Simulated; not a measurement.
**Run report: CH$_{2}$O, geometry relaxation**

The run: geometry relaxation of CH$_{2}$O. Method and program: RKS PBE0-D4/def2-TZVP.

Figures and captions count atoms from 1; the log counts them from 0 in places.

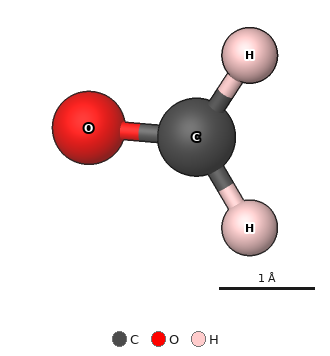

Fig. 1: The structure as given in the input (ball-and-stick view, seen at a tilt).

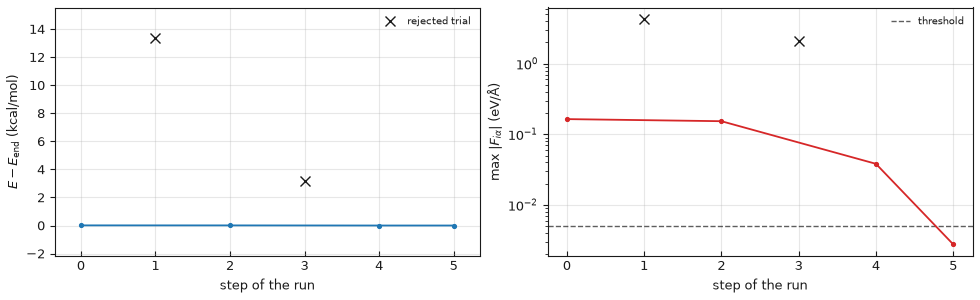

Fig. 2: Progress of the relaxation, step by step (the first geometry is step 0 here and step 1 in the log). The atoms keep their places after the best rigid fit (all moves are under 0.005 Å). The energy falls by 0.01 kcal/mol in 5 geometry steps. Largest force component: 0.16 eV/Å at the start, 0.0028 eV/Å at the end. The line search rejected the trial steps at points 1, 3 (counted from 0) and went back.

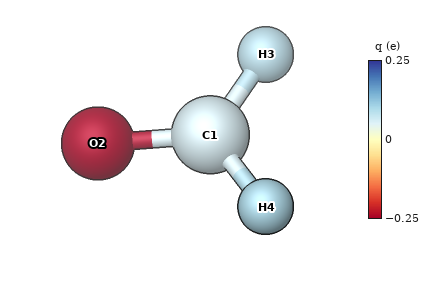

Fig. 3: Mulliken charges, as the colour of each atom (ball-and-stick view, seen at a tilt; atoms are numbered from 1 in the order of the input; Mulliken charges depend strongly on the basis). By element: C +0.06, O −0.24 and H +0.09 e.

The input and output of the run follow.

**The input**
```yaml
crystal:
  periodic: [false, false, false]
  atoms:
    - {symbol: C, position_ang: [-0.157913, -0.207278, -1.373597]}
    - {symbol: O, position_ang: [-0.230668, 0.961177, -1.624044]}
    - {symbol: H, position_ang: [0.805687, -0.753503, -1.378698]}
    - {symbol: H, position_ang: [-1.051518, -0.816003, -1.132469]}
basis:
  gaussian: {orbitals: def2-TZVP}
hamiltonian: {xc: pbe0, dispersion: d4}
relax: {f_tol: 0.005, max_steps: 200}
```

Launch command:
```bash
dft run in.yaml --threads 4 --pin off --events-out ev --progress --plain --max-ram 9574MiB
```

**What the program printed**
```
Functional definition: PBE0
  name "PBE0"
  cite "Adamo & Barone, J. Chem. Phys. 110, 6158 (1999) doi:10.1063/1.478522"
  cite "Perdew, Burke & Ernzerhof, Phys. Rev. Lett. 77, 3865 (1996) doi:10.1103/PhysRevLett.77.3865"
  parent pbe
  parameter a = 0.25
  parameter kappa = 0.804
  parameter beta = 0.06672455060314922
  exchange = (1 - a)*pbe_x(kappa = kappa, mu = beta*pi^2/3) + a*exact_x
  correlation = pbe_c(beta = beta)
419 factors; their error is unknown
mean field evaluation 1: about -3110.7992 eV, gradient 3.9e1 eV
mean field evaluation 2: about -3105.7996 eV, gradient 6.6e1 eV
mean field evaluation 4: about -3113.4833 eV, gradient 1.8e0 eV
mean field evaluation 8: about -3113.4906 eV, gradient 5.8e-2 eV
mean field -3113.49065210 eV, -114.4186710648 hartree, gradient 2.5e-5 eV, S^2 0.000000; 0 other end points of the search recorded, 0 dependent functions left out
the calculation of the forces begins
reference -3113.49067296 eV, -114.4186718313 hartree; 8, 8 occupied and 66, 66 virtual orbitals, 419 factors
relax step   1: F+E_penalty+E_count = -3113.51027536 eV  Δ(F+E_penalty+E_count) = +0.000e0 eV  max|allowed force component| = 1.642e-1 eV/Å  Δτ_max = 0.0000 Å  (24 SCF iters, accepted)
these checks for a lower state are left out or cut short: starts, cluster_reference, orbital_swaps, neighbouring_geometries, increment
419 factors; their error is unknown
mean field evaluation 16: about -3112.9059 eV, gradient 7.9e-1 eV
mean field -3112.91017070 eV, -114.3973387669 hartree, gradient 6.6e-6 eV, S^2 0.000000; 0 other end points of the search recorded, 0 dependent functions left out
the calculation of the forces begins
reference -3112.91019125 eV, -114.3973395221 hartree; 8, 8 occupied and 66, 66 virtual orbitals, 419 factors
relax step   2: F+E_penalty+E_count = -3112.92979552 eV  Δ(F+E_penalty+E_count) = +5.805e-1 eV  max|allowed force component| = 4.326e0 eV/Å  Δτ_max = 0.1950 Å  (34 SCF iters, rejected (line search))
these checks for a lower state are left out or cut short: starts, cluster_reference, orbital_swaps, neighbouring_geometries, increment
419 factors; their error is unknown
mean field -3113.49074037 eV, -114.4186743088 hartree, gradient 3.8e-6 eV, S^2 0.000000; 0 other end points of the search recorded, 0 dependent functions left out
the calculation of the forces begins
reference -3113.49076123 eV, -114.4186750754 hartree; 8, 8 occupied and 66, 66 virtual orbitals, 419 factors
relax step   3: F+E_penalty+E_count = -3113.51036305 eV  Δ(F+E_penalty+E_count) = -8.769e-5 eV  max|allowed force component| = 1.534e-1 eV/Å  Δτ_max = 0.0007 Å  (31 SCF iters, accepted)
these checks for a lower state are left out or cut short: starts, cluster_reference, orbital_swaps, neighbouring_geometries, increment
419 factors; their error is unknown
mean field evaluation 32: about -3113.3517 eV, gradient 3.7e-1 eV
mean field -3113.35202802 eV, -114.4135767240 hartree, gradient 1.4e-5 eV, S^2 0.000000; 0 other end points of the search recorded, 0 dependent functions left out
the calculation of the forces begins
reference -3113.35204872 eV, -114.4135774845 hartree; 8, 8 occupied and 66, 66 virtual orbitals, 419 factors
relax step   4: F+E_penalty+E_count = -3113.37165479 eV  Δ(F+E_penalty+E_count) = +1.387e-1 eV  max|allowed force component| = 2.068e0 eV/Å  Δτ_max = 0.0974 Å  (28 SCF iters, rejected (line search))
these checks for a lower state are left out or cut short: starts, cluster_reference, orbital_swaps, neighbouring_geometries, increment
419 factors; their error is unknown
mean field -3113.49108487 eV, -114.4186869690 hartree, gradient 3.8e-6 eV, S^2 0.000000; 0 other end points of the search recorded, 0 dependent functions left out
the calculation of the forces begins
reference -3113.49110576 eV, -114.4186877366 hartree; 8, 8 occupied and 66, 66 virtual orbitals, 419 factors
relax step   5: F+E_penalty+E_count = -3113.51070755 eV  Δ(F+E_penalty+E_count) = -3.445e-4 eV  max|allowed force component| = 3.821e-2 eV/Å  Δτ_max = 0.0029 Å  (30 SCF iters, accepted)
these checks for a lower state are left out or cut short: starts, cluster_reference, orbital_swaps, neighbouring_geometries, increment
419 factors; their error is unknown
mean field -3113.49109346 eV, -114.4186872845 hartree, gradient 3.8e-6 eV, S^2 0.000000; 0 other end points of the search recorded, 0 dependent functions left out
the calculation of the forces begins
reference -3113.49111434 eV, -114.4186880519 hartree; 8, 8 occupied and 66, 66 virtual orbitals, 419 factors
relax step   6: F+E_penalty+E_count = -3113.51071559 eV  Δ(F+E_penalty+E_count) = -8.047e-6 eV  max|allowed force component| = 2.769e-3 eV/Å  Δτ_max = 0.0003 Å  (31 SCF iters, accepted)
419 factors; their error is unknown
mean field evaluation 64: about -3113.4910 eV, gradient 3.1e-1 eV
mean field -3113.49109346 eV, -114.4186872845 hartree, gradient 3.8e-6 eV, S^2 0.000000; 1 other end points of the search recorded, 0 dependent functions left out
the calculation of the forces begins
reference -3113.49111434 eV, -114.4186880519 hartree; 8, 8 occupied and 66, 66 virtual orbitals, 419 factors
Total energy: -3113.51073647 eV, -114.4194091521 hartree
Atom 0 at    -0.158309    -0.208614    -1.376210 Å, force    -0.000179    -0.000950     0.000266 eV/Å
Atom 1 at    -0.230317     0.958908    -1.622526 Å, force     0.000245    -0.002769     0.000563 eV/Å
Atom 2 at     0.808499    -0.751567    -1.378529 Å, force    -0.002577     0.001770    -0.000076 eV/Å
Atom 3 at    -1.054285    -0.814334    -1.131544 Å, force     0.002512     0.001949    -0.000753 eV/Å
Dipole moment:     0.028991    -0.470029     0.099164 e Å
```

**Trajectory as extended XYZ (Å, eV, eV/Å), 6 frames, from step=1 to step=6**
```
4
Properties=species:S:1:pos:R:3:forces:R:3 step=1 energy=-3113.51028
C    -0.1579   -0.2073   -1.3736   -0.0226   0.1243  -0.0920
O    -0.2307    0.9612   -1.6240    0.0150  -0.1642   0.0567
H     0.8057   -0.7535   -1.3787    0.0464   0.0212   0.0120
H    -1.0515   -0.8160   -1.1325   -0.0388   0.0186   0.0233
4
Properties=species:S:1:pos:R:3:forces:R:3 step=2 energy=-3112.92980 accepted=F
C    -0.1816   -0.2494   -1.5625    0.5091   1.8453   4.3264
O    -0.2227    0.9733   -1.5613   -0.1103  -1.8112  -1.3000
H     0.8166   -0.7384   -1.3160   -0.5474  -0.0286  -1.4669
H    -1.0467   -0.8011   -1.0690    0.1486  -0.0055  -1.5595
4
Properties=species:S:1:pos:R:3:forces:R:3 step=3 energy=-3113.51036
C    -0.1579   -0.2076   -1.3736   -0.0223   0.1230  -0.0903
O    -0.2306    0.9608   -1.6239    0.0142  -0.1534   0.0539
H     0.8063   -0.7531   -1.3788    0.0380   0.0162   0.0137
H    -1.0522   -0.8156   -1.1324   -0.0299   0.0142   0.0227
4
Properties=species:S:1:pos:R:3:forces:R:3 step=4 energy=-3113.37165 accepted=F
C    -0.1699   -0.2262   -1.4685    0.2425   0.8150   2.0677
O    -0.2269    0.9702   -1.5933   -0.0545  -0.7493  -0.6099
H     0.8072   -0.7486   -1.3463   -0.1159  -0.0338  -0.7258
H    -1.0449   -0.8110   -1.1007   -0.0722  -0.0319  -0.7321
4
Properties=species:S:1:pos:R:3:forces:R:3 step=5 energy=-3113.51071
C    -0.1584   -0.2083   -1.3763    0.0036  -0.0382   0.0090
O    -0.2303    0.9589   -1.6225   -0.0020   0.0262  -0.0058
H     0.8085   -0.7517   -1.3785   -0.0063   0.0058  -0.0008
H    -1.0543   -0.8145   -1.1315    0.0046   0.0061  -0.0023
4
Properties=species:S:1:pos:R:3:forces:R:3 step=6 energy=-3113.51072
C    -0.1583   -0.2086   -1.3762   -0.0002  -0.0009   0.0003
O    -0.2303    0.9589   -1.6225    0.0002  -0.0028   0.0006
H     0.8085   -0.7516   -1.3785   -0.0026   0.0018  -0.0001
H    -1.0543   -0.8143   -1.1315    0.0025   0.0019  -0.0008
```

**Key numbers**

| quantity | value |
| --- | --- |
| outcome | converged |
| total energy | −3113.5107 eV |
| mean-field energy | −3113.4911 eV |
| dispersion energy | −0.0196 eV |
| SCF solution under orbital rotations | stable |
| largest force (length of the vector) at the end | 0.003 eV/Å |
| dipole moment | 2.31 D |
| hardware | 4 threads of AMD EPYC, 15 GiB of memory available, shared host |
| wall time | 0.85 s (CPU time 2.6 s) |
| peak memory | 0.42 GiB |
